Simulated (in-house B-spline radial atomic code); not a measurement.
# Po¹⁶⁺: excited configurations

Wanted: excitation energies of Po¹⁶⁺ as differences of total energies (ΔSCF).

The numbers are computed with in-house B-spline radial atomic code version 1 (Dirac-Hartree-Fock, average of configuration, Fermi nucleus, basis-set limit), except any that are marked as measured or tabulated.

**1. Starting point**

- element: polonium (Z = 84)
- charge: +16
- electrons: 68
- configuration: [Xe] 4f14
- Hamiltonian: Dirac-Coulomb
- nucleus: Fermi, rms radius 5.563 fm

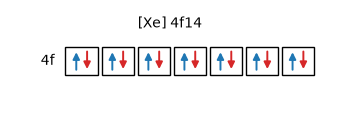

Occupation of the outer shells (arrows by Hund's rule).

Settings of the run:

```ini
Z = 84
electrons = 68.0
configuration = [Xe] 4f14
hamiltonian = dirac
method = hf
spin_polarised = False
nucleus = fermi
rms_radius = 5.5628
mass_number = 209
atomic_mass = 208.982430361
speed_of_light = 137.035999084
```

This reference run was done before. Its total energy is -22149.036557 hartree, and its levels are (the highest eight at most):

```
orbital  occupation  energy (eV)  <r> (bohr)
  4p3/2           4     -1064.34      0.4023
  4d3/2           4      -840.97      0.4050
  4d5/2           6      -814.23      0.4155
  4f5/2           6      -523.86      0.4163
  4f7/2           8      -517.58      0.4217
  5s1/2           2      -494.15      0.7749
  5p1/2           2      -437.63      0.8057
  5p3/2           4      -403.93      0.8654
```

**2. [Kr] 4d9 4f14 5s2 5p6 8p1**

The settings differ from step 1 so:

```diff
@@ -2,3 +2,3 @@
 electrons = 68.0
-configuration = [Xe] 4f14
+configuration = [Kr] 4d9 4f14 5s2 5p6 8p1
 hamiltonian = dirac
```

The program writes no log. Results of the run, from its result record (rounded, main fields):

```text
status: converged
iterations: 9
energy [hartree]: {"total": -22122.6940398, "kinetic": 25968.0018177, "nuclear": -55262.3950653, "coulomb": 7553.32752843, "exact_exchange": -381.62832064}
breit [hartree]: {"gaunt": 30.13846, "retardation": -3.190598, "frequency_dependence": -0.638019}
qed [hartree]: {"self_energy": 23.13619, "uehling": -5.067106, "wichmann_kroll": 0.2409378}
total_with_corrections [hartree]: -22078.0396776
orbitals [hartree, bohr; first row names the columns]:
  - ["name", "occ", "eps", "<r>"]
  - ["1s1/2", 2.0, -3458.7745, 0.015539]
  - ["2s1/2", 2.0, -641.35002, 0.064635]
  - ["2p1/2", 2.0, -615.94747, 0.052975]
  - ["2p3/2", 4.0, -525.52613, 0.0621]
  - ["3s1/2", 2.0, -168.60959, 0.16773]
  - ["3p1/2", 2.0, -157.199, 0.15854]
  - ["3p3/2", 4.0, -136.59869, 0.17501]
  - ["3d3/2", 4.0, -118.1758, 0.15222]
  - ["3d5/2", 6.0, -113.86062, 0.15722]
  - ["4s1/2", 2.0, -50.678027, 0.36787]
  - ["4p1/2", 2.0, -45.61236, 0.36842]
  - ["4p3/2", 4.0, -40.378985, 0.40062]
  - ["4d3/2", 3.6, -32.238574, 0.40234]
  - ["4d5/2", 5.4, -31.245455, 0.41253]
  - ["4f5/2", 6.0, -20.544205, 0.4106]
  - ["4f7/2", 8.0, -20.308859, 0.41576]
  - ["5s1/2", 2.0, -19.043965, 0.76418]
  - ["5p1/2", 2.0, -16.931413, 0.79266]
  - ["5p3/2", 4.0, -15.636859, 0.85026]
  - ["8p1/2", 0.33333, -3.8382456, 3.2926]
  - ["8p3/2", 0.66667, -3.7088991, 3.4088]
sum_r [bohr^k]: {"-1": 657.9567, "1": 25.84513, "2": 25.019}
energy_minus_base [hartree]: 26.3425172
energy_minus_base_with_corrections [hartree]: 26.3228253
```

Run time: 1.4 s. Hardware: 1 thread, shared host.

energy_minus_base is the energy less that of the reference run.

**3. [Kr] 4d9 4f14 5s2 5p6 6f1**

The settings differ from step 2 so:

```diff
@@ -2,3 +2,3 @@
 electrons = 68.0
-configuration = [Kr] 4d9 4f14 5s2 5p6 8p1
+configuration = [Kr] 4d9 4f14 5s2 5p6 6f1
 hamiltonian = dirac
```

Results of the run:

```text
status: converged
iterations: 10
energy [hartree]: {"total": -22124.4209953, "kinetic": 25969.4457948, "nuclear": -55280.9751073, "coulomb": 7568.79057419, "exact_exchange": -381.682257039}
breit [hartree]: {"gaunt": 30.13574, "retardation": -3.190218, "frequency_dependence": -0.6378854}
qed [hartree]: {"self_energy": 23.13567, "uehling": -5.067052, "wichmann_kroll": 0.2409349}
total_with_corrections [hartree]: -22079.7692987
orbitals [hartree, bohr; first row names the columns]:
  - ["name", "occ", "eps", "<r>"]
  - ["1s1/2", 2.0, -3458.5501, 0.015539]
  - ["2s1/2", 2.0, -641.11531, 0.064634]
  - ["2p1/2", 2.0, -615.71452, 0.052975]
  - ["2p3/2", 4.0, -525.29159, 0.0621]
  - ["3s1/2", 2.0, -168.36836, 0.16773]
  - ["3p1/2", 2.0, -156.9579, 0.15854]
  - ["3p3/2", 4.0, -136.35784, 0.17501]
  - ["3d3/2", 4.0, -117.93584, 0.15223]
  - ["3d5/2", 6.0, -113.62058, 0.15722]
  - ["4s1/2", 2.0, -50.445733, 0.36792]
  - ["4p1/2", 2.0, -45.380095, 0.36847]
  - ["4p3/2", 4.0, -40.148438, 0.40069]
  - ["4d3/2", 3.6, -32.009077, 0.40243]
  - ["4d5/2", 5.4, -31.016442, 0.41264]
  - ["4f5/2", 6.0, -20.315898, 0.4108]
  - ["4f7/2", 8.0, -20.080821, 0.41596]
  - ["5s1/2", 2.0, -18.833568, 0.76491]
  - ["5p1/2", 2.0, -16.723794, 0.79356]
  - ["5p3/2", 4.0, -15.433073, 0.85134]
  - ["6f5/2", 0.42857, -5.4908222, 1.9928]
  - ["6f7/2", 0.57143, -5.4718731, 2.0012]
sum_r [bohr^k]: {"-1": 658.1779, "1": 24.48446, "2": 16.90746}
energy_minus_base [hartree]: 24.6155616
energy_minus_base_with_corrections [hartree]: 24.5932042
```

Wall time 1.5 s (1 thread, shared host).

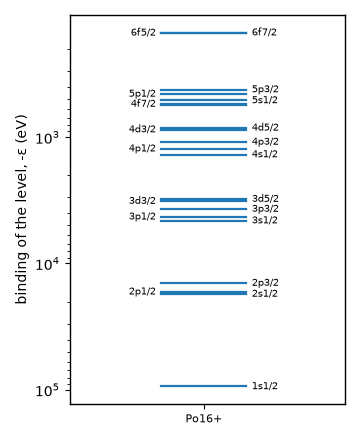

Orbital energies of this run on a logarithmic scale.

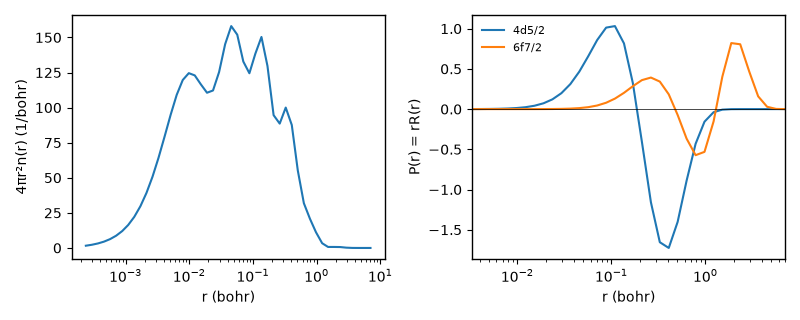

Radial density (left) and the radial functions of 4d5/2, 6f7/2 (right).

On the record's full grid the radial density has clear maxima near r = 0.0098, 0.046, 0.14, 0.33 bohr.

X-ray form factor of the spherical density:

```
sinθ/λ (1/Å)  f (electrons)
           0         68.000
         0.1         66.808
         0.2         63.752
         0.3         59.715
         0.4         55.186
         0.6         45.733
         0.8         37.534
           1         31.180
         1.4         22.403
         1.8         17.323
         2.5         12.994
           4          7.279
           6          4.582
```

**4. Run with [Xe] 4f13 5g1**

The settings differ from step 3 so:

```diff
@@ -2,3 +2,3 @@
 electrons = 68.0
-configuration = [Kr] 4d9 4f14 5s2 5p6 6f1
+configuration = [Xe] 4f13 5g1
 hamiltonian = dirac
```

Results of the run:

```text
status: converged
iterations: 9
energy [hartree]: {"total": -22136.2139614, "kinetic": 25982.2457946, "nuclear": -55318.2894815, "coulomb": 7582.46035199, "exact_exchange": -382.630626431}
breit [hartree]: {"gaunt": 30.17035, "retardation": -3.195696, "frequency_dependence": -0.6379629}
qed [hartree]: {"self_energy": 23.1356, "uehling": -5.06682, "wichmann_kroll": 0.240924}
total_with_corrections [hartree]: -22091.5330632
orbitals [hartree, bohr; first row names the columns]:
  - ["name", "occ", "eps", "<r>"]
  - ["1s1/2", 2.0, -3458.0999, 0.015539]
  - ["2s1/2", 2.0, -640.74654, 0.064642]
  - ["2p1/2", 2.0, -615.32277, 0.052982]
  - ["2p3/2", 4.0, -524.92096, 0.06211]
  - ["3s1/2", 2.0, -168.20376, 0.16777]
  - ["3p1/2", 2.0, -156.77878, 0.15858]
  - ["3p3/2", 4.0, -136.19244, 0.17506]
  - ["3d3/2", 4.0, -117.74622, 0.15211]
  - ["3d5/2", 6.0, -113.43728, 0.15709]
  - ["4s1/2", 2.0, -50.331653, 0.36783]
  - ["4p1/2", 2.0, -45.283874, 0.36837]
  - ["4p3/2", 4.0, -40.044751, 0.40052]
  - ["4d3/2", 4.0, -31.812896, 0.4025]
  - ["4d5/2", 6.0, -30.817232, 0.41274]
  - ["5s1/2", 2.0, -18.661467, 0.76532]
  - ["5p1/2", 2.0, -16.55322, 0.79425]
  - ["5p3/2", 4.0, -15.265783, 0.85248]
  - ["4f5/2", 5.5714, -20.202916, 0.41032]
  - ["4f7/2", 7.4286, -19.967012, 0.41549]
  - ["5g7/2", 0.44444, -6.0744898, 1.4412]
  - ["5g9/2", 0.55556, -6.076317, 1.4409]
sum_r [bohr^k]: {"-1": 658.6221, "1": 23.92225, "2": 14.71257}
energy_minus_base [hartree]: 12.8225956
energy_minus_base_with_corrections [hartree]: 12.8294396
```

Wall time 1.5 s (1 thread, shared host).

**5. Run with [Kr] 4d10 4f14 5s2 5p5 8p1**

The settings differ from step 4 so:

```diff
@@ -2,3 +2,3 @@
 electrons = 68.0
-configuration = [Xe] 4f13 5g1
+configuration = [Kr] 4d10 4f14 5s2 5p5 8p1
 hamiltonian = dirac
```

Results of the run:

```text
status: converged
iterations: 10
energy [hartree]: {"total": -22137.5409297, "kinetic": 25980.8117749, "nuclear": -55329.7292727, "coulomb": 7595.62572718, "exact_exchange": -384.249159041}
breit [hartree]: {"gaunt": 30.14753, "retardation": -3.191798, "frequency_dependence": -0.6367975}
qed [hartree]: {"self_energy": 23.13073, "uehling": -5.066287, "wichmann_kroll": 0.2408961}
total_with_corrections [hartree]: -22092.8821879
orbitals [hartree, bohr; first row names the columns]:
  - ["name", "occ", "eps", "<r>"]
  - ["1s1/2", 2.0, -3457.9334, 0.015539]
  - ["2s1/2", 2.0, -640.4802, 0.064638]
  - ["2p1/2", 2.0, -615.07431, 0.052978]
  - ["2p3/2", 4.0, -524.65645, 0.062105]
  - ["3s1/2", 2.0, -167.85154, 0.16778]
  - ["3p1/2", 2.0, -156.43009, 0.1586]
  - ["3p3/2", 4.0, -135.84408, 0.17509]
  - ["3d3/2", 4.0, -117.41198, 0.15213]
  - ["3d5/2", 6.0, -113.10094, 0.15712]
  - ["4s1/2", 2.0, -50.135645, 0.36884]
  - ["4p1/2", 2.0, -45.094001, 0.3699]
  - ["4p3/2", 4.0, -39.896275, 0.40254]
  - ["4d3/2", 4.0, -31.693997, 0.40451]
  - ["4d5/2", 6.0, -30.709767, 0.41494]
  - ["4f5/2", 6.0, -20.038549, 0.41493]
  - ["4f7/2", 8.0, -19.807378, 0.42031]
  - ["5s1/2", 2.0, -18.737849, 0.76966]
  - ["5p1/2", 1.6667, -16.71722, 0.79886]
  - ["5p3/2", 3.3333, -15.457608, 0.85687]
  - ["8p1/2", 0.33333, -3.8229699, 3.3051]
  - ["8p3/2", 0.66667, -3.69439, 3.4216]
sum_r [bohr^k]: {"-1": 658.7583, "1": 25.57609, "2": 24.71671}
energy_minus_base [hartree]: 11.4956273
energy_minus_base_with_corrections [hartree]: 11.480315
```

Run time: 1.5 s. Hardware: 1 thread, shared host.

**6. [Kr] 4d10 4f14 5s2 5p5 6d1**

The settings differ from step 5 so:

```diff
@@ -2,3 +2,3 @@
 electrons = 68.0
-configuration = [Kr] 4d10 4f14 5s2 5p5 8p1
+configuration = [Kr] 4d10 4f14 5s2 5p5 6d1
 hamiltonian = dirac
```

Results of the run:

```text
status: converged
iterations: 10
energy [hartree]: {"total": -22140.6924892, "kinetic": 25983.7790826, "nuclear": -55356.1373932, "coulomb": 7615.99905939, "exact_exchange": -384.333237902}
breit [hartree]: {"gaunt": 30.14776, "retardation": -3.191899, "frequency_dependence": -0.6366745}
qed [hartree]: {"self_energy": 23.13022, "uehling": -5.066215, "wichmann_kroll": 0.2408924}
total_with_corrections [hartree]: -22096.0339246
orbitals [hartree, bohr; first row names the columns]:
  - ["name", "occ", "eps", "<r>"]
  - ["1s1/2", 2.0, -3457.6153, 0.015539]
  - ["2s1/2", 2.0, -640.15888, 0.064638]
  - ["2p1/2", 2.0, -614.75282, 0.052979]
  - ["2p3/2", 4.0, -524.33513, 0.062106]
  - ["3s1/2", 2.0, -167.53899, 0.16778]
  - ["3p1/2", 2.0, -156.1166, 0.1586]
  - ["3p3/2", 4.0, -135.53184, 0.1751]
  - ["3d3/2", 4.0, -117.09873, 0.15213]
  - ["3d5/2", 6.0, -112.78809, 0.15712]
  - ["4s1/2", 2.0, -49.833922, 0.36888]
  - ["4p1/2", 2.0, -44.79248, 0.36995]
  - ["4p3/2", 4.0, -39.596123, 0.40261]
  - ["4d3/2", 4.0, -31.395901, 0.40459]
  - ["4d5/2", 6.0, -30.412188, 0.41503]
  - ["4f5/2", 6.0, -19.739891, 0.4152]
  - ["4f7/2", 8.0, -19.508977, 0.42059]
  - ["5s1/2", 2.0, -18.463898, 0.77042]
  - ["5p1/2", 1.6667, -16.446542, 0.79979]
  - ["5p3/2", 3.3333, -15.190874, 0.85809]
  - ["6d3/2", 0.4, -6.9394479, 1.7106]
  - ["6d5/2", 0.6, -6.85694, 1.7326]
sum_r [bohr^k]: {"-1": 659.0727, "1": 23.92964, "2": 15.3171}
energy_minus_base [hartree]: 8.34406783
energy_minus_base_with_corrections [hartree]: 8.32857822
```

Run time: 1.5 s. Hardware: 1 thread, shared host.

**7. The excitation energies**

| net move | configuration | energy above the reference (eV) | with Breit, QED, recoil (eV) | largest <r> (bohr) |
| --- | --- | --- | --- | --- |
| 5p → 6d | [Kr] 4d10 4f14 5s2 5p5 6d1 | 227.05 | 226.63 | 1.73 |
| 5p → 8p | [Kr] 4d10 4f14 5s2 5p5 8p1 | 312.81 | 312.40 | 3.42 |
| 4f → 5g | [Xe] 4f13 5g1 | 348.92 | 349.11 | 1.44 |
| 4d → 6f | [Kr] 4d9 4f14 5s2 5p6 6f1 | 669.82 | 669.22 | 2.00 |
| 4d → 8p | [Kr] 4d9 4f14 5s2 5p6 8p1 | 716.82 | 716.28 | 3.41 |

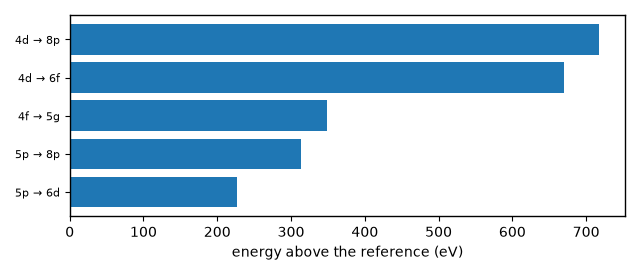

The configurations in order of energy, labelled by the net move of electrons.

Quantum defects of the promoted electron, δ = n − ζ/√(−2ε) with ζ = 17 and ε its orbital energy in hartree:

| promotion | δ |
| --- | --- |
| 5p → 6d | 1.420 |
| 5p → 8p | 1.782 |
| 4d → 6f | 0.865 |
| 4d → 8p | 1.794 |

What this shows: The energies run from 227.05 eV (5p → 6d) to 716.82 eV (4d → 8p). 2 of them lie more than 2 % above the ionisation threshold that Koopmans' theorem gives (403.93 eV), where such states can decay by emitting an electron. Of those tabulated, the defect is largest for 8p (1.79) and least for 6f (0.86). Two partly filled shells share a symmetry and can mix in the average, which may lower the energy, for: 5p → 8p. These are averages over configurations, without correlation, not spectroscopic levels.
